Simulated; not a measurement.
**Geometry relaxation of HfO₂ (part 1 of 2)**

- system: HfO₂ (P2₁/c, 12 atoms in the cell)
- method: DFT r2SCAN, scalar-relativistic, plane waves, PAW, no spin polarisation

The structure derives from an entry of the Crystallography Open Database. It belongs to a series of runs on one base structure; here: the database's cell, atoms relaxed. Figures and captions count atoms from 1; the log counts them from 0 in places.

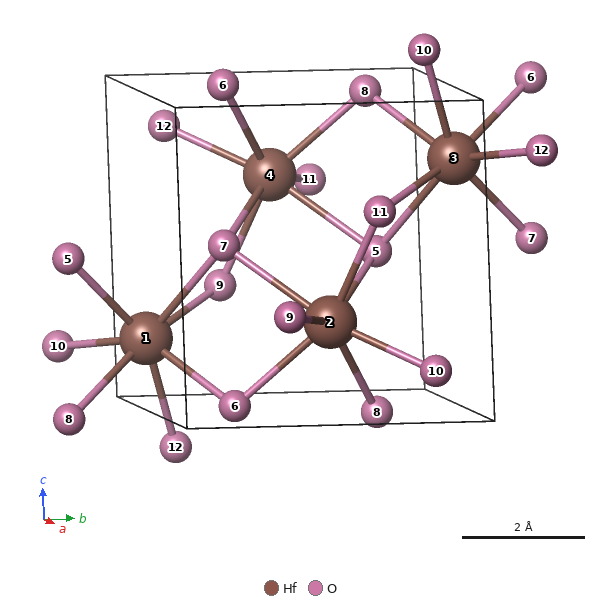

Fig. 1: The starting structure (ball-and-stick view of the cell of the calculation, seen slightly off an axis; bonded neighbours outside the cell are drawn too; atoms are numbered from 1 in the order of the input). An atom can appear more than once, as a periodic image. Near neighbours in the periodic cell (some may lie outside the picture): Hf has 7 O at 2.03 to 2.25 Å; O has 4 Hf at 2.14 to 2.25 Å; O has 3 Hf at 2.03 to 2.12 Å.

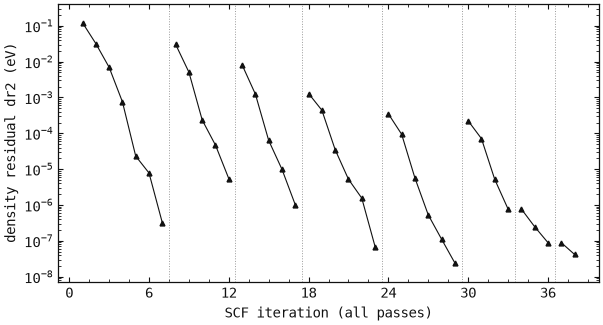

Fig. 2: Convergence of the self-consistent field: density residual dr2 against the SCF iteration. Dotted lines part the SCF passes that the log prints in full.

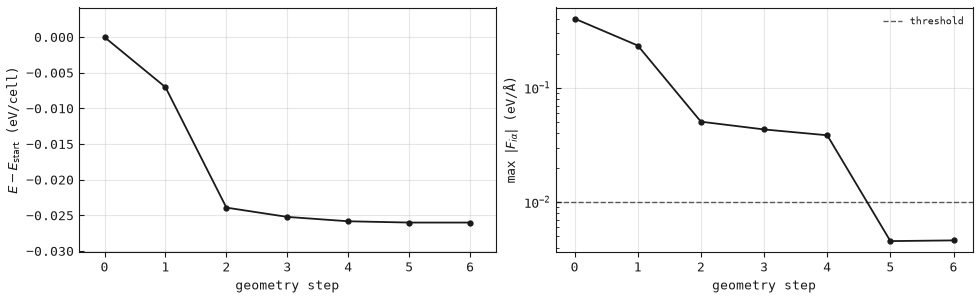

Fig. 3: Progress of the relaxation, step by step (the first geometry is step 0 here and step 1 in the log).

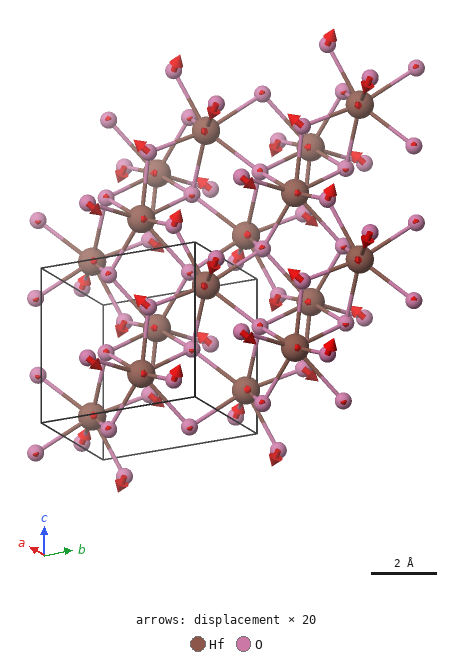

Fig. 4: The starting structure with the displacements as red arrows, magnified 20 times (ball-and-stick view of the cell of the calculation, repeated 1 × 2 × 2, with bonded neighbours outside it, seen at an oblique angle). The largest moves, 0.031 Å, are those of O9, O10, O11 and O12. By element the largest moves are O 0.031 Å, Hf 0.011 Å. The cell stays as it was. Distances before and after: Hf1–O12 2.124 → 2.141 Å, Hf1–O10 2.070 → 2.053 Å, Hf1–O6 2.172 → 2.163 Å, Hf1–O9 2.034 → 2.042 Å. The space group stays P2_1/c (No. 14). Over 6 geometry steps the energy falls by 26.0 meV per cell of the calculation. The largest force component goes from 0.4 to 0.0046 eV/Å. (Atoms are counted from 1 in the order of the input.)

The input and output of the run follow.

## Input
```yaml
crystal:
  lattice:
    - [5.118, 0.0, 0.0]
    - [0.0, 5.1857, 0.0]
    - [-0.8586630598, 0.0, 5.2138671406]
  atoms:
    - { symbol: Hf, position: [0.2755, 0.0397, 0.208] }
    - { symbol: Hf, position: [0.7245, 0.5397, 0.292] }
    - { symbol: Hf, position: [0.7245, 0.9603, 0.792] }
    - { symbol: Hf, position: [0.2755, 0.4603, 0.708] }
    - { symbol: O, position: [0.4487, 0.7581, 0.4801] }
    - { symbol: O, position: [0.5513, 0.2581, 0.0199] }
    - { symbol: O, position: [0.5513, 0.2419, 0.5199] }
    - { symbol: O, position: [0.4487, 0.7419, 0.9801] }
    - { symbol: O, position: [0.0742, 0.3316, 0.3467] }
    - { symbol: O, position: [0.9258, 0.8316, 0.1533] }
    - { symbol: O, position: [0.9258, 0.6684, 0.6533] }
    - { symbol: O, position: [0.0742, 0.1684, 0.8467] }
basis:
  ecutwfc: 500
kpoints:
  mp_grid: { grid: [6, 6, 6] }
hamiltonian:
  xc: r2scan
scf:
  occupations: { method: gaussian, width: 0.02 }
output:
  forces: true
  stress: true
  eigenvalues: true
relax:
  adjacent_minimum: "off"
  f_tol: 0.01
  max_steps: 40
```

Command:
```bash
dft run input.yaml --threads 2 --pin off --max-ram 5120MiB --backend cpu --events-out ev --progress --plain --runs-dir out
```

## What the program printed
```
Warning: output.stress: scf.convergence.dr2_threshold = 1e-7 eV (the SCF's general default) is looser than the 1.2e-9 eV advised for a printed stress (1e-10 eV for each atom of the cell: 12). What an SCF threshold leaves in a stress goes as its square root, and in the free energy as the threshold itself, and one threshold admits the most on a small cell: of the crystals measured, under no hybrid functional and no lock of the moments, on runs that ended without the residual-converged pass, on stresses that held no estimate of that error, the worst erred by over 100 MPa in a component at 1e-7 eV an atom and by under 5 at 1e-10. Every solve of this run answers to scf.convergence.dr2_threshold, and the tensor of one is reported: a single SCF on the reported geometry and on this run's grids (its basis.xc_grid and basis.ecutrho_ratio typed), with scf.convergence.dr2_threshold at 1.2e-9 eV or tighter, prints it and tightens no other solve. Else set scf.convergence.dr2_threshold to 1.2e-9 eV or tighter. The threshold is an SCF's pass mark: one that does not reach it within its budget of iterations ends unconverged, or closes short of it on a stop that the run arms, and scf.convergence.dr2_threshold's page says what that costs each kind of run
Engine: dft, x86_64-unknown-linux-gnu
Pseudopotentials: kind: paw
Pseudopotential: Hf, paw, valence charge 26, recommended cutoff 500 eV (meta_gga), Hf.paw
Pseudopotential: O, paw, valence charge 6, recommended cutoff 500 eV (meta_gga), O.paw
Functional definition: r2SCAN
  parameter k0 = 0.174
  parameter k1 = 0.065
  parameter a1 = 4.9479
  exchange = r2scan_x(k0 = k0, k1 = k1, a1 = a1)
  correlation = r2scan_c
Crystal: 12 atoms, lattice volume = 138.378 Å³
Basis set: ecut = 500 eV, 3541 PW (Γ), exchange–correlation on 160×160×160 points (64 copies of the dense FFT grid, shifted against one another)
Bands: 92, of which v1, the nominal top of the filled ones, is band 76 counted from 1 (75 counted from 0)
Symmetry: 4 space group operations
Space group: P21/c (ITA 14), of the structure as read, at distance tolerance 5.2e-5 Å
k-points: 80 of 216
Non-local potential: Hf, projectors of the file, l = 0: 3, l = 1: 2, l = 2: 2, l = 3: 3
Non-local potential: O, projectors of the file, l = 0: 2, l = 1: 2, l = 2: 1
PAW form: soft (Blöchl's): semilocal exchange-correlation on the pseudo side does not see the compensation charge
PAW frozen core: Hf, regenerated for the run's functional (the file was generated under x = pbe(κ = 0.804, μ = 0.2195149727645171), c = pbe(β = 0.06672455060314922))
PAW frozen core: O, regenerated for the run's functional (the file was generated under x = pbe(κ = 0.804, μ = 0.2195149727645171), c = pbe(β = 0.06672455060314922))
PAW one-centre angular grid: Hf, 974 points (default); XC on 160 Gauss nodes
PAW one-centre angular grid: O, 302 points (default); XC on 160 Gauss nodes
Initial density: superposition of atomic densities (neutral atoms: chi_scale 0, normalization atom), corrected by the library's trained network
Initial wavefunctions: pseudopotential atomic-orbital guess
Functional: x = r2scan, c = r2scan; τ floored in thin density (d = 2e-4 eV/Å³)
SCF iter   1: F=—  HF=-67505.510185 eV  |F-HF|=—  |Δ(HF+E_count)|=         —  Δρ=1.06e-2  dr2=1.22e-1  dr2_τ=8.23e-1  ethr=1.77e-3  ⟨swp⟩=6.0  Hψ=22983  notcnv=0  defer=343
preconditioner: auto → Resta (q_TF=auto, 2.771 Å⁻¹)  ε∞=4.9  [insulator: Δε(μ)=4.828 eV  Ē_g=19.234 eV  σ=0.020 eV  W_gap=1.00  n_scr=52 (ndim 8)  ℏωp=37.9 eV  f_vac=0.076  D(μ)=0.00/eV (n_scr^D=0)  ε∞_Penn≈4.9]
SCF iter   2: F=—  HF=-67505.712214 eV  |F-HF|=—  |Δ(HF+E_count)|=   2.02e-1  Δρ=5.58e-3  dr2=3.20e-2  dr2_τ=5.18e-3  ethr=8.00e-5  ⟨swp⟩=2.1  Hψ=15065  notcnv=0  defer=781
SCF iter   3: F=—  HF=-67505.709614 eV  |F-HF|=—  |Δ(HF+E_count)|=   2.60e-3  Δρ=3.45e-3  dr2=6.97e-3  dr2_τ=1.64e-3  ethr=2.11e-5  ⟨swp⟩=2.0  Hψ=11238  notcnv=0  defer=781
SCF iter   4: F=—  HF=-67505.709865 eV  |F-HF|=—  |Δ(HF+E_count)|=   2.51e-4  Δρ=8.85e-4  dr2=7.57e-4  dr2_τ=1.45e-4  ethr=4.58e-6  ⟨swp⟩=2.0  Hψ=9582  notcnv=0  defer=781
SCF iter   5: F=—  HF=-67505.709943 eV  |F-HF|=—  |Δ(HF+E_count)|=   7.76e-5  Δρ=1.83e-4  dr2=2.31e-5  dr2_τ=5.24e-6  ethr=4.98e-7  ⟨swp⟩=2.0  Hψ=12339  notcnv=0  defer=781
SCF iter   6: F=—  HF=-67505.709960 eV  |F-HF|=—  |Δ(HF+E_count)|=   1.70e-5  Δρ=7.92e-5  dr2=7.80e-6  dr2_τ=1.25e-6  ethr=1.52e-8  ⟨swp⟩=2.0  Hψ=12523  notcnv=0  defer=781
SCF iter   7: F=-67505.709959 eV  HF=-67505.709959 eV  |F-HF|=1.54e-9  |Δ(HF+E_count)|=   6.25e-7  Δρ=1.62e-5  dr2=3.19e-7  dr2_τ=4.61e-8  ethr=1.64e-9  ⟨swp⟩=8.8  Hψ=32446  notcnv=0
SCF 1 converged in 7 iterations: F = -67505.709959 eV  dr2 = 3.19e-7
  greatest PAW one-centre occupation: 0.999 electrons in one spin orbital (limit 2), on the Hf atom at site 3 (counted from 0), in its partial waves of l = 3
relax step   1: F+E_penalty+E_count = -67505.70995911 eV  Δ(F+E_penalty+E_count) = +0.000e0 eV  max|allowed force component| = 4.042e-1 eV/Å  Δτ_max = 0.0000 Å  (7 SCF iters, dr2 threshold 2.50e-6 eV, accepted)
Initial density: handed on by an earlier stage of this run
Initial wavefunctions: those handed on with the density
iter 1 solved again at ethr=2.16e-5 eV; its pass at ethr=3.10e-3 eV (dr2=3.29e-2 eV) is discarded
SCF iter   1: F=—  HF=-67505.670334 eV  |F-HF|=—  |Δ(HF+E_count)|=         —  Δρ=6.91e-3  dr2=3.05e-2  dr2_τ=4.62e-1  ethr=2.16e-5  ⟨swp⟩=2.0  Hψ=21892  notcnv=0  defer=803
preconditioner: auto → Resta (q_TF=auto, 2.771 Å⁻¹)  ε∞=5.0  [insulator: Δε(μ)=4.506 eV  Ē_g=19.045 eV  σ=0.020 eV  W_gap=1.00  n_scr=52 (ndim 8)  ℏωp=37.9 eV  f_vac=0.081  D(μ)=0.00/eV (n_scr^D=0)  ε∞_Penn≈5.0]
SCF iter   2: F=—  HF=-67505.717153 eV  |F-HF|=—  |Δ(HF+E_count)|=   4.68e-2  Δρ=3.34e-3  dr2=5.09e-3  dr2_τ=1.01e-3  ethr=2.00e-5  ⟨swp⟩=2.0  Hψ=13118  notcnv=0  defer=803
SCF iter   3: F=—  HF=-67505.716813 eV  |F-HF|=—  |Δ(HF+E_count)|=   3.40e-4  Δρ=7.31e-4  dr2=2.35e-4  dr2_τ=4.28e-5  ethr=3.35e-6  ⟨swp⟩=2.0  Hψ=12794  notcnv=0  defer=803
SCF iter   4: F=—  HF=-67505.716991 eV  |F-HF|=—  |Δ(HF+E_count)|=   1.78e-4  Δρ=2.02e-4  dr2=4.66e-5  dr2_τ=8.51e-6  ethr=1.55e-7  ⟨swp⟩=2.0  Hψ=12753  notcnv=0  defer=803
SCF iter   5: F=-67505.716973 eV  HF=-67505.716978 eV  |F-HF|=5.64e-6  |Δ(HF+E_count)|=   1.25e-5  Δρ=5.77e-5  dr2=5.42e-6  dr2_τ=6.32e-7  ethr=6.72e-9  ⟨swp⟩=11.4  Hψ=36511  notcnv=0
SCF 2 converged in 5 iterations: F = -67505.716973 eV  dr2 = 5.42e-6
relax step   2: F+E_penalty+E_count = -67505.71697269 eV  Δ(F+E_penalty+E_count) = -7.014e-3 eV  max|allowed force component| = 2.349e-1 eV/Å  Δτ_max = 0.0298 Å  (5 SCF iters, dr2 threshold 1.02e-5 eV, accepted)
SCF iter   1: F=—  HF=-67505.720338 eV  |F-HF|=—  |Δ(HF+E_count)|=         —  Δρ=3.49e-3  dr2=8.15e-3  dr2_τ=1.13e-1  ethr=4.86e-5  ⟨swp⟩=3.0  Hψ=14986  notcnv=0  defer=779
preconditioner: auto → Resta (q_TF=auto, 2.771 Å⁻¹)  ε∞=5.0  [insulator: Δε(μ)=4.605 eV  Ē_g=19.055 eV  σ=0.020 eV  W_gap=1.00  n_scr=52 (ndim 8)  ℏωp=37.9 eV  f_vac=0.082  D(μ)=0.00/eV (n_scr^D=0)  ε∞_Penn≈5.0]
SCF iter   2: F=—  HF=-67505.733911 eV  |F-HF|=—  |Δ(HF+E_count)|=   1.36e-2  Δρ=1.65e-3  dr2=1.24e-3  dr2_τ=2.56e-4  ethr=5.36e-6  ⟨swp⟩=2.0  Hψ=14734  notcnv=0  defer=779
SCF iter   3: F=—  HF=-67505.733822 eV  |F-HF|=—  |Δ(HF+E_count)|=   8.86e-5  Δρ=4.02e-4  dr2=6.32e-5  dr2_τ=1.32e-5  ethr=8.14e-7  ⟨swp⟩=2.0  Hψ=12842  notcnv=0  defer=779
SCF iter   4: F=—  HF=-67505.733860 eV  |F-HF|=—  |Δ(HF+E_count)|=   3.81e-5  Δρ=1.07e-4  dr2=9.85e-6  dr2_τ=2.14e-6  ethr=4.16e-8  ⟨swp⟩=2.0  Hψ=11483  notcnv=0  defer=779
SCF iter   5: F=-67505.733861 eV  HF=-67505.733861 eV  |F-HF|=2.92e-7  |Δ(HF+E_count)|=   1.07e-6  Δρ=2.56e-5  dr2=1.01e-6  dr2_τ=1.32e-7  ethr=2.27e-9  ⟨swp⟩=9.9  Hψ=33555  notcnv=0
SCF 3 converged in 5 iterations: F = -67505.733861 eV  dr2 = 1.01e-6
  greatest PAW one-centre occupation: 0.999 electrons in one spin orbital (limit 2), on the Hf atom at site 2 (counted from 0), in its partial waves of l = 3
relax step   3: F+E_penalty+E_count = -67505.73386079 eV  Δ(F+E_penalty+E_count) = -1.689e-2 eV  max|allowed force component| = 5.060e-2 eV/Å  Δτ_max = 0.0161 Å  (5 SCF iters, dr2 threshold 3.45e-6 eV, accepted)
SCF iter   1: F=—  HF=-67505.734101 eV  |F-HF|=—  |Δ(HF+E_count)|=         —  Δρ=1.46e-3  dr2=1.29e-3  dr2_τ=5.27e-2  ethr=3.13e-5  ⟨swp⟩=3.0  Hψ=14660  notcnv=0  defer=775
preconditioner: auto → Resta (q_TF=auto, 2.771 Å⁻¹)  ε∞=5.0  [insulator: Δε(μ)=4.579 eV  Ē_g=19.050 eV  σ=0.020 eV  W_gap=1.00  n_scr=52 (ndim 8)  ℏωp=37.9 eV  f_vac=0.081  D(μ)=0.00/eV (n_scr^D=0)  ε∞_Penn≈5.0]
SCF iter   2: F=—  HF=-67505.735121 eV  |F-HF|=—  |Δ(HF+E_count)|=   1.02e-3  Δρ=7.28e-4  dr2=4.41e-4  dr2_τ=4.29e-5  ethr=8.47e-7  ⟨swp⟩=2.0  Hψ=13966  notcnv=0  defer=775
SCF iter   3: F=—  HF=-67505.735121 eV  |F-HF|=—  |Δ(HF+E_count)|=   4.79e-7  Δρ=2.21e-4  dr2=3.48e-5  dr2_τ=9.18e-6  ethr=2.90e-7  ⟨swp⟩=2.0  Hψ=11055  notcnv=0  defer=775
SCF iter   4: F=—  HF=-67505.735159 eV  |F-HF|=—  |Δ(HF+E_count)|=   3.77e-5  Δρ=8.61e-5  dr2=5.21e-6  dr2_τ=9.36e-7  ethr=2.29e-8  ⟨swp⟩=2.0  Hψ=11434  notcnv=0  defer=775
SCF iter   5: F=—  HF=-67505.735162 eV  |F-HF|=—  |Δ(HF+E_count)|=   3.08e-6  Δρ=4.84e-5  dr2=1.55e-6  dr2_τ=2.30e-7  ethr=3.43e-9  ⟨swp⟩=2.0  Hψ=11301  notcnv=0  defer=775
SCF iter   6: F=-67505.735164 eV  HF=-67505.735164 eV  |F-HF|=1.72e-8  |Δ(HF+E_count)|=   1.77e-6  Δρ=9.55e-6  dr2=6.89e-8  dr2_τ=1.28e-8  ethr=1.05e-10  ⟨swp⟩=8.5  Hψ=37154  notcnv=0
SCF 4 converged in 6 iterations: F = -67505.735164 eV  dr2 = 6.89e-8
relax step   4: F+E_penalty+E_count = -67505.73516381 eV  Δ(F+E_penalty+E_count) = -1.303e-3 eV  max|allowed force component| = 4.328e-2 eV/Å  Δτ_max = 0.0173 Å  (6 SCF iters, dr2 threshold 1.60e-7 eV, accepted)
SCF iter   1: F=—  HF=-67505.735220 eV  |F-HF|=—  |Δ(HF+E_count)|=         —  Δρ=6.96e-4  dr2=3.49e-4  dr2_τ=6.53e-3  ethr=8.90e-7  ⟨swp⟩=2.0  Hψ=15567  notcnv=0  defer=774
preconditioner: auto → Resta (q_TF=auto, 2.771 Å⁻¹)  ε∞=5.0  [insulator: Δε(μ)=4.608 eV  Ē_g=19.053 eV  σ=0.020 eV  W_gap=1.00  n_scr=52 (ndim 8)  ℏωp=37.9 eV  f_vac=0.081  D(μ)=0.00/eV (n_scr^D=0)  ε∞_Penn≈5.0]
SCF iter   2: F=—  HF=-67505.735776 eV  |F-HF|=—  |Δ(HF+E_count)|=   5.56e-4  Δρ=3.53e-4  dr2=9.38e-5  dr2_τ=1.15e-5  ethr=2.30e-7  ⟨swp⟩=2.0  Hψ=14420  notcnv=0  defer=774
SCF iter   3: F=—  HF=-67505.735771 eV  |F-HF|=—  |Δ(HF+E_count)|=   4.52e-6  Δρ=8.63e-5  dr2=5.61e-6  dr2_τ=1.33e-6  ethr=6.17e-8  ⟨swp⟩=2.1  Hψ=11273  notcnv=0  defer=774
SCF iter   4: F=—  HF=-67505.735776 eV  |F-HF|=—  |Δ(HF+E_count)|=   4.62e-6  Δρ=2.72e-5  dr2=5.27e-7  dr2_τ=8.17e-8  ethr=3.69e-9  ⟨swp⟩=2.0  Hψ=12666  notcnv=0  defer=774
SCF iter   5: F=—  HF=-67505.735776 eV  |F-HF|=—  |Δ(HF+E_count)|=   3.87e-7  Δρ=1.10e-5  dr2=1.11e-7  dr2_τ=2.07e-8  ethr=7.70e-11  ⟨swp⟩=9.8  Hψ=34107  notcnv=0
SCF iter   6: F=-67505.735776 eV  HF=-67505.735776 eV  |F-HF|=9.53e-9  |Δ(HF+E_count)|=   5.26e-8  Δρ=4.82e-6  dr2=2.40e-8  dr2_τ=3.01e-9  ethr=7.32e-11  ⟨swp⟩=5.6  Hψ=29624  notcnv=0
SCF 5 converged in 6 iterations: F = -67505.735776 eV  dr2 = 2.40e-8
relax step   5: F+E_penalty+E_count = -67505.73577640 eV  Δ(F+E_penalty+E_count) = -6.126e-4 eV  max|allowed force component| = 3.848e-2 eV/Å  Δτ_max = 0.0041 Å  (6 SCF iters, dr2 threshold 1.17e-7 eV, accepted)
SCF iter   1: F=—  HF=-67505.735627 eV  |F-HF|=—  |Δ(HF+E_count)|=         —  Δρ=5.73e-4  dr2=2.23e-4  dr2_τ=6.74e-3  ethr=2.66e-6  ⟨swp⟩=2.0  Hψ=14426  notcnv=0  defer=774
preconditioner: auto → Resta (q_TF=auto, 2.771 Å⁻¹)  ε∞=5.0  [insulator: Δε(μ)=4.597 eV  Ē_g=19.053 eV  σ=0.020 eV  W_gap=1.00  n_scr=52 (ndim 8)  ℏωp=37.9 eV  f_vac=0.082  D(μ)=0.00/eV (n_scr^D=0)  ε∞_Penn≈5.0]
SCF iter   2: F=—  HF=-67505.735954 eV  |F-HF|=—  |Δ(HF+E_count)|=   3.27e-4  Δρ=2.90e-4  dr2=7.10e-5  dr2_τ=7.01e-6  ethr=1.47e-7  ⟨swp⟩=2.0  Hψ=14211  notcnv=0  defer=774
SCF iter   3: F=—  HF=-67505.735950 eV  |F-HF|=—  |Δ(HF+E_count)|=   3.57e-6  Δρ=8.09e-5  dr2=5.16e-6  dr2_τ=1.28e-6  ethr=4.67e-8  ⟨swp⟩=2.0  Hψ=9523  notcnv=0  defer=774
SCF iter   4: F=-67505.735956 eV  HF=-67505.735955 eV  |F-HF|=2.63e-7  |Δ(HF+E_count)|=   5.01e-6  Δρ=3.27e-5  dr2=7.71e-7  dr2_τ=1.47e-7  ethr=7.13e-10  ⟨swp⟩=8.7  Hψ=32087  notcnv=0
SCF 6 converged in 4 iterations: F = -67505.735956 eV  dr2 = 7.71e-7
relax step   6: F+E_penalty+E_count = -67505.73595570 eV  Δ(F+E_penalty+E_count) = -1.793e-4 eV  max|allowed force component| = 4.556e-3 eV/Å  Δτ_max = 0.0052 Å  (4 SCF iters, dr2 threshold 1.08e-6 eV, accepted)
iter 1 solved again at ethr=5.07e-10 eV; its pass at ethr=3.10e-3 eV (dr2=7.71e-7 eV) is discarded
```

Run time: a run of the r2SCAN relaxation behind this (12 atoms in its input) took 4.9 min (wall time) on 2 threads of Intel Xeon Platinum 8488C (Sapphire Rapids), with a peak memory of 1.4 GiB. The host was shared, so the time is rough. The program was a development build.
